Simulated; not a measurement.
# Single-point calculation, with input and output: LaRuSi3

LaRuSi3 (5 atoms in the cell), computed with DFT, revPBE, plane waves, PAW, no spin polarisation.

The structure derives from a Materials Project entry. Figures and captions count atoms from 1; the log counts them from 0 in places.

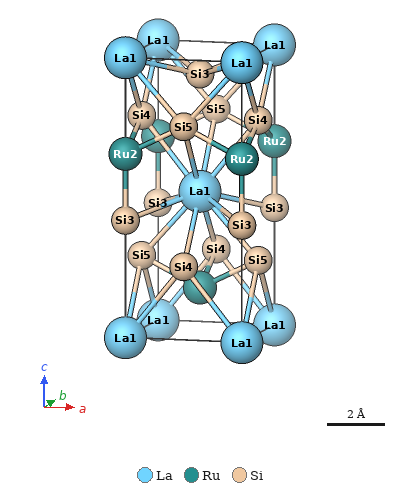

*The structure as given in the input (ball-and-stick view of the cell 2 times as large as that of the calculation, set on its symmetry axes, seen slightly off an axis; atoms are numbered from 1 in the order of the input). An atom can appear more than once, as a periodic image.*

Input file:
```yaml
crystal:
  lattice:
    - [-2.134836401, 2.134836401, 5.0026569425]
    - [2.134836401, -2.134836401, 5.0026569425]
    - [2.134836401, 2.134836401, -5.0026569425]
  atoms:
    - { symbol: La, position: [0.9988874674, 0.9988874674, 0.0] }
    - { symbol: Ru, position: [0.6552811359, 0.6552811359, 0.0] }
    - { symbol: Si, position: [0.4177580618, 0.4177580618, 0.0] }
    - { symbol: Si, position: [0.2610371624, 0.7610371624, 0.5] }
    - { symbol: Si, position: [0.7610371624, 0.2610371624, 0.5] }
basis:
  ecutwfc: "18.4 Ry"
kpoints:
  mp_grid: { grid: [10, 10, 10] }
hamiltonian:
  xc: revpbe
scf:
  occupations: { method: gaussian, width: 0.05 }
  algorithm: density_mixing
output:
  forces: true
  eigenvalues: true
  stress: true
```

Command:
```bash
dft run input.yaml --threads 8 --pin off --max-ram 14336MiB --backend cpu --events-out ev --progress --plain --runs-dir out
```

What the program printed:
```
Warning: basis.ecutwfc = 250.34475346308957 eV is below the records' recommended 420 eV, and the density's cutoff is lower with it unless basis.ecutrho_ratio is high enough to keep the records' density cutoff: compare with a run at a higher cutoff
Engine: dft, x86_64-unknown-linux-gnu
Pseudopotentials: kind: paw
Pseudopotential: La, paw, valence charge 11, recommended cutoff 420 eV (normal), La.paw
Pseudopotential: Ru, paw, valence charge 16, recommended cutoff 420 eV (normal), Ru.paw
Pseudopotential: Si, paw, valence charge 4, recommended cutoff 420 eV (normal), Si.paw
Functional definition: revPBE
  parameter kappa = 1.245
  parameter beta = 0.06672455060314922
  exchange = pbe_x(kappa = kappa, mu = beta*pi^2/3)
  correlation = pbe_c(beta = beta)
Crystal: 5 atoms, lattice volume = 91.199 Å³
Basis set: ecut = 250.34475346308957 eV, 833 PW (Γ), exchange–correlation on 64×64×64 points (8 copies of the dense FFT grid, shifted against one another)
Bands: 25, of which v1, the nominal top of the filled ones, is band 20 counted from 1 (19 counted from 0)
Symmetry: 8 space group operations
Space group: I4mm (ITA 107), of the structure as read, at distance tolerance 4.5e-5 Å
k-points: 102 of 1000 (time reversal used)
Non-local potential: La, projectors of the file, l = 0: 3, l = 1: 2, l = 2: 2, l = 3: 3
Non-local potential: Ru, projectors of the file, l = 0: 3, l = 1: 2, l = 2: 2, l = 3: 1
Non-local potential: Si, projectors of the file, l = 0: 2, l = 1: 2, l = 2: 2
PAW form: soft (Blöchl's): semilocal exchange-correlation on the pseudo side does not see the compensation charge
PAW frozen core: La, regenerated for the run's functional, and the local potential with it (the file was generated under x = pbe(κ = 0.804, μ = 0.2195149727645171), c = pbe(β = 0.06672455060314922))
PAW frozen core: Ru, regenerated for the run's functional, and the local potential with it (the file was generated under x = pbe(κ = 0.804, μ = 0.2195149727645171), c = pbe(β = 0.06672455060314922))
PAW frozen core: Si, regenerated for the run's functional, and the local potential with it (the file was generated under x = pbe(κ = 0.804, μ = 0.2195149727645171), c = pbe(β = 0.06672455060314922))
PAW one-centre angular grid: La, 590 points (default); XC on 64 Gauss nodes
PAW one-centre angular grid: Ru, 590 points (default); XC on 64 Gauss nodes
PAW one-centre angular grid: Si, 110 points (default); XC on 64 Gauss nodes
Initial density: superposition of atomic densities (neutral atoms: chi_scale 0, normalization atom), corrected by the library's trained network
Initial wavefunctions: pseudopotential atomic-orbital guess
Functional: x = revpbe(κ = 1.245, μ = 0.2195149727645171), c = pbe(β = 0.06672455060314922)
SCF iter   1: F=—  HF=-14056.606779 eV  |F-HF|=—  |Δ(HF+E_count)|=         —  Δρ=1.82e-2  dr2=1.39e-1  ethr=1.77e-3  ⟨swp⟩=5.9  Hψ=11125  notcnv=0
preconditioner: auto → Kerker (q_TF=auto, 2.368 Å⁻¹)  [metal: Δε(μ)=0.024 eV  Ē_g=8.366 eV  σ=0.050 eV  W_gap=0.26  n_scr=14 (ndim 8)  ℏωp=20.9 eV  f_vac=0.000  D(μ)=1.52/eV (n_scr^D=10)]
SCF iter   2: F=—  HF=-14056.587196 eV  |F-HF|=—  |Δ(HF+E_count)|=   1.96e-2  Δρ=8.08e-3  dr2=1.72e-2  ethr=3.56e-4  ⟨swp⟩=2.5  Hψ=4983  notcnv=0  defer=122
SCF iter   3: F=—  HF=-14056.588047 eV  |F-HF|=—  |Δ(HF+E_count)|=   8.51e-4  Δρ=2.21e-3  dr2=2.99e-3  ethr=4.40e-5  ⟨swp⟩=2.0  Hψ=4731  notcnv=0  defer=124
SCF iter   4: F=—  HF=-14056.588148 eV  |F-HF|=—  |Δ(HF+E_count)|=   1.01e-4  Δρ=2.51e-4  dr2=3.49e-5  ethr=7.66e-6  ⟨swp⟩=2.0  Hψ=3220  notcnv=0  defer=124
SCF iter   5: F=—  HF=-14056.588090 eV  |F-HF|=—  |Δ(HF+E_count)|=   5.82e-5  Δρ=4.68e-5  dr2=1.58e-6  ethr=8.96e-8  ⟨swp⟩=2.0  Hψ=4035  notcnv=0  defer=124
SCF iter   6: F=-14056.588090 eV  HF=-14056.588090 eV  |F-HF|=5.80e-9  |Δ(HF+E_count)|=   3.77e-8  Δρ=6.41e-6  dr2=4.11e-8  ethr=2.56e-10  ⟨swp⟩=9.1  Hψ=11710  notcnv=0
SCF 1 converged in 6 iterations: F = -14056.588090 eV  dr2 = 4.11e-8
  greatest PAW one-centre occupation: 1.012 electrons in one spin orbital (limit 2), on the Ru atom at site 1 (counted from 0), in its partial waves of l = 1
```

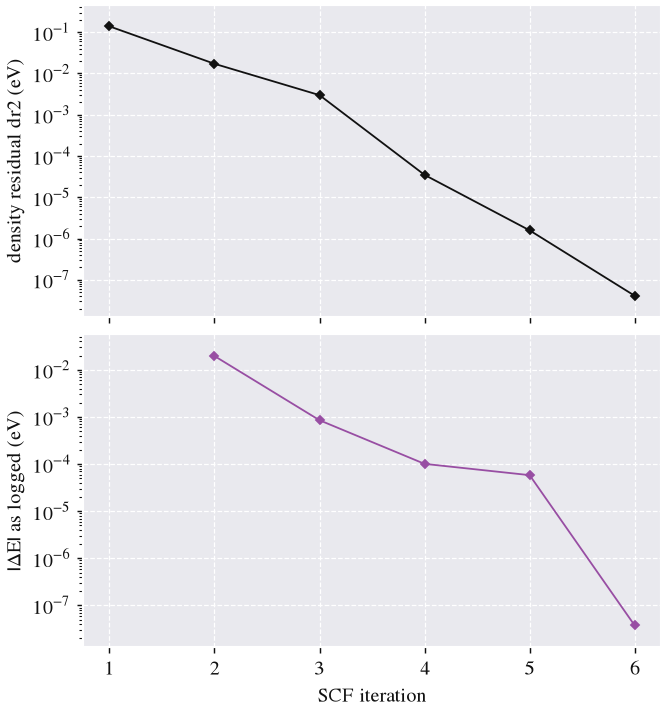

*Convergence of the self-consistent field: density residual dr2 and size of the energy change against the SCF iteration.*

The residual falls at every step.

```
SCF converged after 6 iterations
Free energy (F): -14056.588090 eV
Harris-Foulkes:  -14056.588090 eV  (|F-HF|=5.80e-9)
Internal energy: -14056.586185 eV  (E = F + TS)
E sigma→0 (E₀):  -14056.587137 eV
Entropy (-TS):   -0.001905 eV (-0.381 meV/atom)
Fermi energy:    12.632346 eV
--- Per-component energies (eV) ---
  E_band       = -154.874163
  E_kinetic    = 840.116128
  E_local      = -2606.064729  (includes V_loc(G=0)·N_el)
  E_nonlocal   = 503.767320
  E_hartree    = 965.017462
  E_xc         = -501.259161
  E_vxc        = -533.847541  (∫ρ·V_xc dr)
  E_paw        = -10431.010135  (= ΣΔE_a)
  E_vpaw       = -288.879855  (= ΣTr[D̂ρ^β])
  E_aug_tail   = -0.000806  (compensation charges beyond the density's cutoff)
  E_ewald      = -2826.983458
  E_core_change = -0.168805  (= ΣΔE_core)
  E_smearing   = -0.001905  (= −TS)
  E_closure    = -0.000000  (closes the sum)
  Σ components = -14056.588090   (vs F -14056.588090, Δ=0.00e0)
--- Forces (eV/Å), atoms counted from 1 ---
  atom   1  La    -0.00000000    -0.00000000     0.03742066
  atom   2  Ru     0.00000000     0.00000000    -0.00784987
  atom   3  Si    -0.00000000     0.00000000    -0.01781426
  atom   4  Si    -0.00000000     0.00000000    -0.00590747
  atom   5  Si     0.00000000     0.00000000    -0.00590747
  max |Σ_I F_I| component: 5.84e-5 eV/Å
--- Stress (GPa, compression-positive) ---
        1.442331       0.000000      -0.000000
        0.000000       1.442331       0.000000
       -0.000000      -0.000000       1.760911
  P = ⅓ Tr σ = 1.5485 GPa (15.485 kbar)
--- Band table (eV; the first three rows and the last of 102) ---
  k-point 0: bands = ["-59.8180", "-29.7351", "-29.7351", "-29.7302", "-19.5061", "-3.4377", "-3.2024", "-3.2024", "1.4979", "6.4261", "6.7641", "8.2571", "8.2571", "9.4205", "9.8305", "10.6870", "10.8970", "11.8314", "11.8314", "13.2062", "13.2062", "14.3096", "14.9524", "15.1225", "15.2433"]
  k-point 1: bands = ["-59.8177", "-29.7383", "-29.7213", "-29.7192", "-19.5016", "-3.4273", "-3.2445", "-3.2312", "1.6897", "6.3636", "6.4405", "8.0304", "8.4698", "9.6828", "10.2671", "10.5567", "10.7952", "11.8955", "12.0163", "12.3358", "13.0531", "14.4550", "15.0573", "15.2248", "15.2361"]
  k-point 2: bands = ["-59.8178", "-29.7326", "-29.7314", "-29.7307", "-19.4935", "-3.4177", "-3.3385", "-3.3015", "2.2015", "5.6964", "6.3371", "7.9228", "8.8523", "9.6384", "10.1374", "10.6307", "10.9705", "11.3005", "11.9779", "12.3640", "13.1077", "14.7024", "15.1254", "15.2312", "15.2457"]
  k-point 101: bands = ["-59.8171", "-29.7242", "-29.7242", "-29.6975", "-19.5008", "-3.5848", "-3.2039", "-3.2039", "2.3615", "5.1961", "6.4549", "8.7207", "8.7207", "8.8605", "10.7940", "10.8954", "10.8954", "11.0326", "12.8986", "13.7434", "13.7434", "14.3092", "14.5583", "14.9558", "15.3827"]
```

Summary:

```json
{"quantity": "outcome", "value": "converged"}
{"quantity": "space group (tolerance 0.01 Å)", "value": "I4mm (107)"}
{"quantity": "electrons treated", "value": "39"}
{"quantity": "free energy", "value": "−14056.5881 eV"}
{"quantity": "Fermi energy", "value": "12.632 eV"}
{"quantity": "gap on the k-point mesh", "value": "none (metallic)"}
{"quantity": "pressure", "value": "1.55 GPa"}
{"quantity": "largest force (length of the vector)", "value": "0.037 eV/Å"}
{"quantity": "hardware", "value": "8 threads of Intel Xeon @ 2.50GHz (Skylake/Cascade Lake), 32 GiB of memory available, shared host"}
{"quantity": "wall time", "value": "1.8 s (CPU time 11 s)"}
{"quantity": "peak memory", "value": "0.58 GiB"}
```

Settings chosen away from the usual ones: basis.ecutwfc set to 18.4 Ry (from 420); scf.algorithm set to density_mixing; hamiltonian.xc set to revpbe (from pbe). These settings are looser than, or depart from, a standard set-up, so the numbers are not reference values for this system. The program warns: the cutoff is below the recommended one.
